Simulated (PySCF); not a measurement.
# CSe (SMILES [C][Se]): M06-2X/STO-6G

Aim: the vertical ionisation energy of CSe at M06-2X/STO-6G, from 2 runs. The job is set up through a Python script.

The results are computed with PySCF 2.14.0.

13 further runs of the same task are left out: 7 that didn't finish, 6 set aside as unsound or not needed.

## (1) The structure to begin with

CSe has 2 atoms, charge 0, and is taken as a singlet. SMILES: `[C][Se]`. The shape comes from GFN2-xTB, which is rough for such elements, and wasn't checked as a minimum.

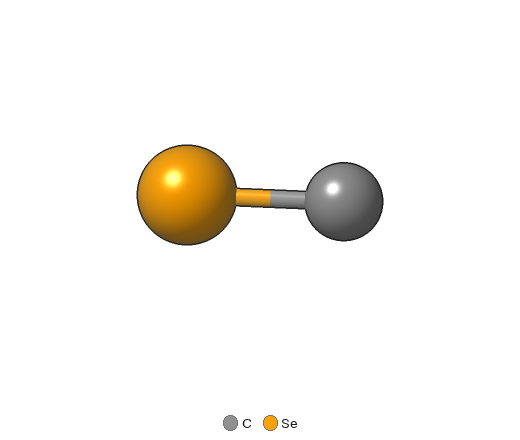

The structure, seen from a chosen angle (carbon grey, selenium orange).

## (2) A single-point energy at M06-2X/STO-6G

input.py reads:

```python
from pyscf import gto, dft

mol = gto.M(
    atom='''
C      0.000000     0.000000     0.000000
Se     0.000000     0.000000     3.126098
''',
    basis='sto-6g',
    unit='bohr',
    verbose=4,
    max_memory=1860,
)

ks = dft.RKS(mol)
ks.xc = 'm06-2x'
ks.conv_tol = 1e-10
ks.grids.level = 5
ks.kernel()
if not ks.converged:
    ks = ks.newton().run(ks.mo_coeff, ks.mo_occ)

energy = ks.e_tot
print('Final energy', energy)
```

The run is started by

```console
$ OMP_NUM_THREADS=1 python input.py
```

Standard output:

```text
PySCF version 2.14.0

[INPUT] num. atoms = 2
[INPUT] num. electrons = 40
[INPUT] charge = 0
[INPUT] spin (= nelec alpha-beta = 2S) = 0
[INPUT] symmetry False subgroup None
[INPUT] Mole.unit = bohr
[INPUT] Symbol           X                Y                Z      unit          X                Y                Z       unit  Magmom
[INPUT]  1 C      0.000000000000   0.000000000000   0.000000000000 AA    0.000000000000   0.000000000000   0.000000000000 Bohr   0.0
[INPUT]  2 Se     0.000000000000   0.000000000000   1.654259820703 AA    0.000000000000   0.000000000000   3.126098000000 Bohr   0.0

nuclear repulsion = 65.2570712754367
number of shells = 11
number of NR pGTOs = 138
number of NR cGTOs = 23
basis = sto-6g
ecp = {}

******** <class 'pyscf.dft.rks.RKS'> ********
method = RKS
initial guess = minao
damping factor = 0
level_shift factor = 0
DIIS = <class 'pyscf.scf.diis.CDIIS'>
diis_start_cycle = 1
diis_space = 8
diis_damp = 0
SCF conv_tol = 1e-10
SCF conv_tol_grad = None
SCF max_cycles = 50
direct_scf = True
direct_scf_tol = 1e-13
XC library pyscf.dft.libxc version 7.0.0
    S. Lehtola, C. Steigemann, M. J.T. Oliveira, and M. A.L. Marques.,  SoftwareX 7, 1–5 (2018)
XC functionals = m06-2x
    Y. Zhao and D. G. Truhlar.,  Theor. Chem. Acc. 120, 215 (2008)
    Y. Zhao and D. G. Truhlar.,  Theor. Chem. Acc. 120, 215 (2008)
radial grids:
    Treutler-Ahlrichs [JCP 102, 346 (1995); DOI:10.1063/1.469408] (M4) radial grids

becke partition: Becke, JCP 88, 2547 (1988); DOI:10.1063/1.454033
pruning grids: <function nwchem_prune>
grids dens level: 5
symmetrized grids: False
atomic radii adjust function: <function treutler_atomic_radii_adjust>
small_rho_cutoff = 0
Set gradient conv threshold to 1e-05
Initial guess from minao.
tot grids = 87720
init E= -2424.37393059782
  HOMO = -0.402161499060979  LUMO = -0.176157718627897  gap/eV = 6.14988
cycle= 1 E= -2426.73391393619  delta_E= -2.36  |g|= 0.64  |ddm|= 2.15
  HOMO = -0.293002699713225  LUMO = -0.00960060628040855  gap/eV = 7.71176
cycle= 2 E= -2425.83554091774  delta_E= 0.898  |g|= 1.71  |ddm|= 2.93
  HOMO = -0.257185712161548  LUMO = 0.0606637501953867  gap/eV = 8.64912
cycle= 3 E= -2426.91387994356  delta_E= -1.08  |g|= 0.0236  |ddm|= 2.03
  HOMO = -0.257109289228259  LUMO = 0.074866521200585  gap/eV = 9.03352
cycle= 4 E= -2426.91413570358  delta_E= -0.000256  |g|= 0.00142  |ddm|= 0.0543
  HOMO = -0.256853027052093  LUMO = 0.0738106023352373  gap/eV = 8.99782
cycle= 5 E= -2426.91413715808  delta_E= -1.45e-06  |g|= 0.000955  |ddm|= 0.00479
  HOMO = -0.25691810855519  LUMO = 0.0736351763380302  gap/eV = 8.99481
cycle= 6 E= -2426.91413748206  delta_E= -3.24e-07  |g|= 0.000274  |ddm|= 0.00179
  HOMO = -0.256948751847091  LUMO = 0.0736257515574301  gap/eV = 8.99539
cycle= 7 E= -2426.91413750776  delta_E= -2.57e-08  |g|= 1.49e-05  |ddm|= 0.000401
  HOMO = -0.256950578566367  LUMO = 0.0736267064714282  gap/eV = 8.99547
cycle= 8 E= -2426.91413750784  delta_E= -8.14e-11  |g|= 4.05e-07  |ddm|= 2.17e-05
  HOMO = -0.256950436875847  LUMO = 0.0736268081410559  gap/eV = 8.99547
Extra cycle  E= -2426.91413750784  delta_E= 1.36e-12  |g|= 7.96e-07  |ddm|= 1.51e-06
converged SCF energy = -2426.91413750784
Final energy -2426.914137507836
```

Wall time 3.6 s (1 thread of AMD EPYC 7R43 (Zen 3), shared host); peak memory 0.19 GiB.

## (3) The doublet cation at the same level

input.xyz reads:

```xyz
2

C      0.000000     0.000000     0.000000
Se     0.000000     0.000000     1.654260
```

job.py reads:

```python
from pyscf import gto, dft

mol = gto.M(
    atom='input.xyz',
    spin=1,
    basis='sto-6g',
    verbose=3,
    charge=1,
    max_memory=1860,
)

calc0 = dft.UKS(mol)
calc0.xc = 'm06-2x'
calc0.grids.level = 5
calc0.conv_tol = 1e-10
calc0.kernel()
if not calc0.converged:
    calc0 = calc0.newton().run(calc0.mo_coeff, calc0.mo_occ)

e_tot = calc0.e_tot
print(f'total energy: {e_tot:.8f} hartree')
```

The run is started by

```console
$ OMP_NUM_THREADS=1 python job.py
```

Standard output:

```text
WARN: HOMO -0.402161504750317 >= LUMO -0.402161504750325

converged SCF energy = -2426.58444052868  <S^2> = 0.92160324  2S+1 = 2.1648125
total energy: -2426.58444053 hartree
```

Run time: 6.9 s. Hardware: 1 thread of AMD EPYC 7R43 (Zen 3), shared host; peak memory 0.19 GiB.

## (4) Results

At M06-2X/STO-6G:

```
                                          quantity           value
                         singlet CSe: total energy  -2426.91414 Eh
                        singlet CSe: dipole moment          0.79 D
                          singlet CSe: HOMO energy        -6.99 eV
                          singlet CSe: LUMO energy         2.00 eV
                        singlet CSe: HOMO–LUMO gap         9.00 eV
                      doublet cation: total energy  -2426.58444 Eh
doublet cation: HOMO energy (highest over α and β)       -17.64 eV
 doublet cation: LUMO energy (lowest over α and β)       -10.43 eV
                              doublet cation: ⟨S²⟩           0.922
vertical ionisation energy (to the doublet cation)        8.972 eV
```

In words: Removing an electron at fixed nuclei costs 8.97 eV (207 kcal/mol). −ε(HOMO) before ionisation, 6.99 eV, is 1.98 eV below this ionisation energy. In a minimal basis such a difference can be off by several eV, whatever the method. ⟨S²⟩ (doublet cation) is 0.92 where a pure doublet has 0.75: the reference is spin-contaminated.
